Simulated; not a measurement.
# Energy of TiOs along an even scaling of the cell

System: TiOs (Pm-3m, 2 atoms in the cell).
Method: DFT, PBEsol, all-electron PAW with datasets made for the crystal, scalar-relativistic, no spin polarisation.

The 8 runs differ only in the geometry, by an even scaling of the cell at fixed fractional positions. The structure derives from an entry of the Crystallography Open Database.

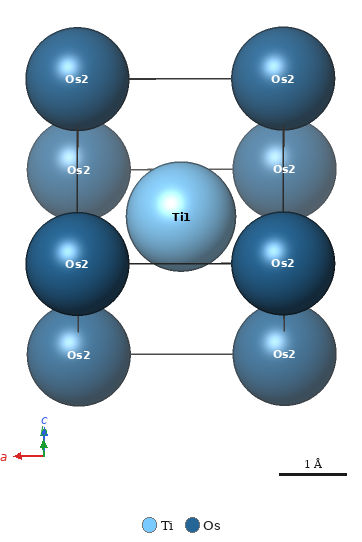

Figure 1. The structure of run 5 (spheres-only view of the cell of the calculation, seen at an oblique angle; atoms are numbered from 1 in the order of the input).

## Input of run 5
```yaml
crystal:
  lattice:
    - [3.0902326333, 0.0, 0.0]
    - [0.0, 3.0902326333, 0.0]
    - [0.0, 0.0, 3.0902326333]
  atoms:
    - { symbol: Ti, position: [0.5, 0.5, 0.5] }
    - { symbol: Os, position: [0.0, 0.0, 0.0] }
kpoints:
  mp_grid: { grid: [13, 13, 13] }
scf:
  occupations: { method: fermi_dirac, width: 0.03 }
hamiltonian:
  xc: pbesol
  pseudopotentials: { kind: all_electron, datasets: crystal }
output:
  forces: true
  stress: true
  eigenvalues: true
  efg: { contact_densities: true }
```

Command:
```bash
dft run input.yaml --threads 1 --pin off --max-ram 3072MiB --backend cpu --events-out ev --progress --plain --runs-dir out
```

Run 7 differs from it as follows:
```diff
-    - [3.0902326333, 0.0, 0.0]
-    - [0.0, 3.0902326333, 0.0]
-    - [0.0, 0.0, 3.0902326333]
+    - [3.1205309638, 0.0, 0.0]
+    - [0.0, 3.1205309638, 0.0]
+    - [0.0, 0.0, 3.1205309638]
```

## Results, with one run withheld

```tsv
run	volume per atom (Å³)	free energy per atom, from the lowest run given (meV)	pressure (GPa)
1	13.733	23.79	12.87
2	14.025	6.31	6.42
3	14.317	0.00	0.62
4	14.463	0.67	−2.06
5	14.755	9.02	−7.00
6	14.901	16.46	−9.29
7	15.193	?	?
8	15.486	65.44	−17.27
```

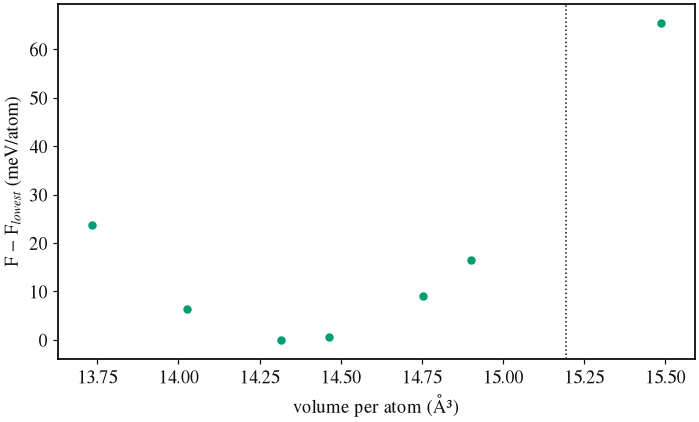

Figure 2. Free energy per atom of the runs given; the dotted line marks run 7.

Estimate the energy of run 7 from the others.

A cubic polynomial in V^(−2/3) (the Birch–Murnaghan form), fitted to the 7 runs given, misses them by at most 0.01 meV per atom. With x = V^(−2/3) − 0.16810 Å⁻², it reads F = 1.3927 − 2333.5 x + 9.3463e+05 x² + 8.856e+05 x³ (meV per atom). At run 7 it gives 37.26 meV per atom, and the run itself gives 37.31. The slope of the fit gives a pressure −dF/dV of −13.48 GPa there, and the run prints −13.50 GPa. The fit has its minimum at 14.350 Å³ per atom, where V d²F/dV² gives 267 GPa: the bulk modulus at this level, since symmetry fixes the shape and the positions.

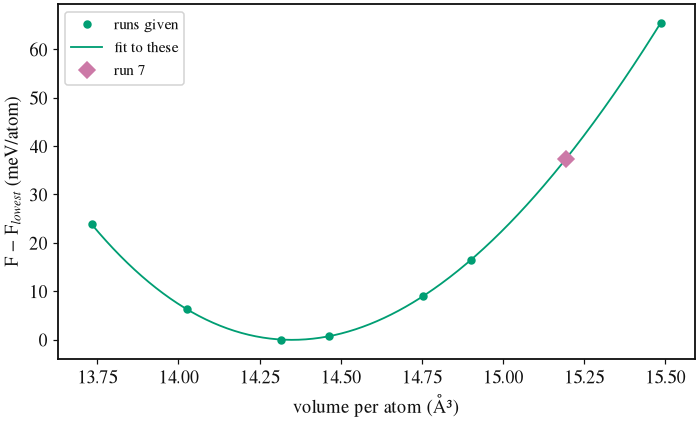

Figure 3. The fit and the withheld run.

## Output, shortened to warnings, some set-up lines, iterations and results (run 7)
```
Basis set: ecut = 460 eV, 691 PW (Γ), exchange–correlation on 48×48×48 points (8 copies of the dense FFT grid, shifted against one another)
Symmetry: 48 space group operations
k-points: 84 of 2197
Initial density: superposition of atomic densities (neutral atoms: chi_scale 0, normalization atom)
[...]
SCF iter   1: F=—  HF=-492502.880090 eV  |F-HF|=—  |Δ(HF+E_count)|=         —  Δρ=1.37e-1  dr2=7.83e0  ethr=1.86e-2  ⟨swp⟩=2.0  Hψ=11895  notcnv=0
SCF iter   2: F=—  HF=-492501.705203 eV  |F-HF|=—  |Δ(HF+E_count)|=    1.17e0  Δρ=6.46e-2  dr2=1.21e0  ethr=1.86e-2  ⟨swp⟩=2.0  Hψ=4707  notcnv=0
SCF iter   3: F=—  HF=-492501.335656 eV  |F-HF|=—  |Δ(HF+E_count)|=   3.70e-1  Δρ=2.33e-2  dr2=1.79e-1  ethr=2.88e-3  ⟨swp⟩=3.1  Hψ=5791  notcnv=0  defer=1
SCF iter   4: F=—  HF=-492501.330988 eV  |F-HF|=—  |Δ(HF+E_count)|=   4.67e-3  Δρ=1.62e-2  dr2=1.28e-1  ethr=4.27e-4  ⟨swp⟩=3.0  Hψ=6664  notcnv=0  defer=1
SCF iter   5: F=—  HF=-492501.351102 eV  |F-HF|=—  |Δ(HF+E_count)|=   2.01e-2  Δρ=4.89e-3  dr2=4.14e-3  ethr=9.94e-6  ⟨swp⟩=2.0  Hψ=9421  notcnv=0  defer=1
SCF iter   6: F=—  HF=-492501.353554 eV  |F-HF|=—  |Δ(HF+E_count)|=   2.45e-3  Δρ=2.88e-3  dr2=1.53e-3  ethr=9.85e-6  ⟨swp⟩=2.5  Hψ=4738  notcnv=0
SCF iter   7: F=—  HF=-492501.356439 eV  |F-HF|=—  |Δ(HF+E_count)|=   2.88e-3  Δρ=1.24e-3  dr2=5.13e-4  ethr=3.63e-6  ⟨swp⟩=2.7  Hψ=5928  notcnv=0  defer=1
SCF iter   8: F=—  HF=-492501.356323 eV  |F-HF|=—  |Δ(HF+E_count)|=   1.15e-4  Δρ=1.34e-4  dr2=2.18e-6  ethr=1.22e-6  ⟨swp⟩=3.0  Hψ=4530  notcnv=0
SCF iter   9: F=—  HF=-492501.356422 eV  |F-HF|=—  |Δ(HF+E_count)|=   9.91e-5  Δρ=6.08e-5  dr2=1.13e-6  ethr=5.18e-9  ⟨swp⟩=3.7  Hψ=7235  notcnv=0
SCF iter  10: F=—  HF=-492501.356422 eV  |F-HF|=—  |Δ(HF+E_count)|=   7.08e-8  Δρ=2.25e-5  dr2=1.61e-7  ethr=2.68e-9  ⟨swp⟩=2.0  Hψ=4124  notcnv=0
SCF iter  11: F=-492501.356422 eV  HF=-492501.356422 eV  |F-HF|=3.03e-8  |Δ(HF+E_count)|=   2.84e-8  Δρ=9.40e-6  dr2=3.53e-8  ethr=3.83e-10  ⟨swp⟩=3.1  Hψ=4536  notcnv=0
SCF 1 converged in 11 iterations: F = -492501.356423 eV  dr2 = 3.53e-8
  Residual-converged pass: ⟨swp⟩=4.0  Hψ=6133  notcnv=0  max |occ|·‖R‖ = 5.1e-6 eV (tolerance 5.3e-6 eV)  dr2=3.51e-8  dr2_onsite=8.62e-9  max |Δocc| = 7.2e-11
SCF converged after 11 iterations
Free energy (F): -492501.356423 eV
Harris-Foulkes:  -492501.356423 eV  (|F-HF|=3.03e-8)
Internal energy: -492501.355582 eV  (E = F + TS)
E sigma→0 (E₀):  -492501.356003 eV
Entropy (-TS):   -0.000841 eV (-0.420 meV/atom)
Past the cutoff: the bands carry plane waves up to 1.75 times it, of which those up to 1.5 times it add -0.000382 eV an atom, each by itself; the spheres take 0.000496 eV an atom off the energy for waves past 1.75 times it
By the cutoff:   a pressure is off by up to 0.010 GPa (1.2 times the spheres' own share and the shells' term, over an atom's volume, and 0.004 GPa: a bound that held against runs at twice the plane waves)
Past the cutoffs: a stress includes 0.0024 GPa for waves and charges beyond them, in addition to the slope of what the spheres take
In the spheres:  the bands' charges fall short by 7.5e-7 e at most (sound up to 1e-3)
Fermi energy:    22.587946 eV
--- Per-component energies (eV) ---
  E_band       = -494.264530
  E_kinetic    = 432.201786
  E_local      = -5561.769526  (includes V_loc(G=0)·N_el)
  E_nonlocal   = -4593.850626
  E_hartree    = 2943.386860
  E_xc         = -138.066861
  E_vxc        = -180.410469  (∫ρ·V_xc dr)
  E_paw        = -504018.142905  (= ΣΔE_a)
  E_vpaw       = -23078.669322  (= ΣTr[D̂ρ^β])
  E_ewald      = -8166.560960
  E_smearing   = -0.000841  (= −TS)
  E_closure    = 26601.446650  (closes the sum)
  Σ components = -492501.356423   (vs F -492501.356423, Δ=0.00e0)
  The terms above E_closure are by the made datasets' own strengths, without shells solved beside the bands.
--- Forces (eV/Å), atoms counted from 1 ---
  atom   1  Ti    -0.00000000    -0.00000000    -0.00000000
  atom   2  Os    -0.00000000     0.00000000     0.00000000
  max |Σ_I F_I| component: 4.59e-30 eV/Å
--- Stress (GPa, compression-positive) ---
      -13.500389       0.000000       0.000000
        0.000000     -13.500389       0.000000
        0.000000       0.000000     -13.500389
  P = ⅓ Tr σ = -13.5004 GPa (-135.004 kbar)
--- PAW observables at the nuclei: V_zz in 10²¹ V/m², potentials from the cell's mean, atoms counted from 1 ---
  atom   1  Ti V_zz =    -0.000000   η = 0.0000   by run symmetry: forbidden
            electrostatic potential = -2538.290892 V   contact ρ = 56691.316308 e/Å³
  atom   2  Os V_zz =    +0.000000   η = 0.0000   by run symmetry: forbidden
            electrostatic potential = -15457.616866 V   contact ρ = 10292961.779118 e/Å³
```

Warnings of the run: the field gradients leave out spin–orbit coupling. Spin–orbit coupling is left out, which matters for Os.

Time and hardware: 8 timed runs behind this (inputs of 2 atoms) took 18 to 21 s of wall time each (median 20 s), on one thread of Intel Xeon Platinum 8488C (Sapphire Rapids). The hosts were shared, so the times are rough. The program was a development build.
